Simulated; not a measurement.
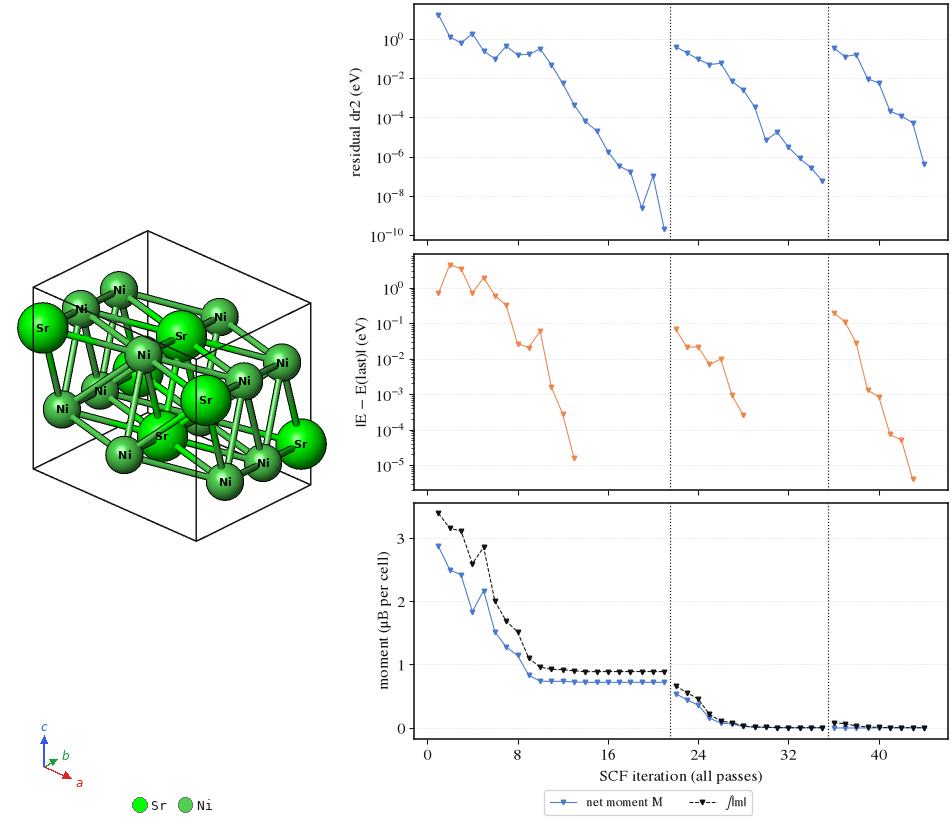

Beside the plot: the structure in its conventional cell.

The plot shows the SCF iterations of a calculation: density residual dr2, distance of the Harris–Foulkes energy from its last value in each pass, magnetic moments. Each stretch between dotted lines is the SCF of one geometry step of a relaxation. Energy differences below 3 × 10⁻⁶ eV aren't drawn. dr2 is the charge part; the magnetisation has a residual of its own.

The run: SrNi2 (C2/c, 6 atoms in the cell), by the program, DFT PBEsol, scalar-relativistic, plane waves, PAW; cutoff 420 eV, 8×8×8 k-mesh, Gaussian smearing of 0.1 eV, collinear spins.

Did the calculation converge?

It did not finish: the time limit cut it off after 44 iterations in all. There are 3 passes, of 21, 14 and 9 iterations. In pass 3, the residual goes from 0.3 at the first step to 4 × 10⁻⁷ at the last.

How do the moments develop?

The net moment goes from 2.9 to 0.0 μB per cell, though in an unconverged run this needn't be final.

The PBEsol cell relaxation behind this (6 atoms in its input) was stopped at its time limit after 10 min of wall time on one thread of Intel Xeon Platinum 8375C (Ice Lake), with a peak memory of 1.4 GiB. The host was shared, and the program was a development build.
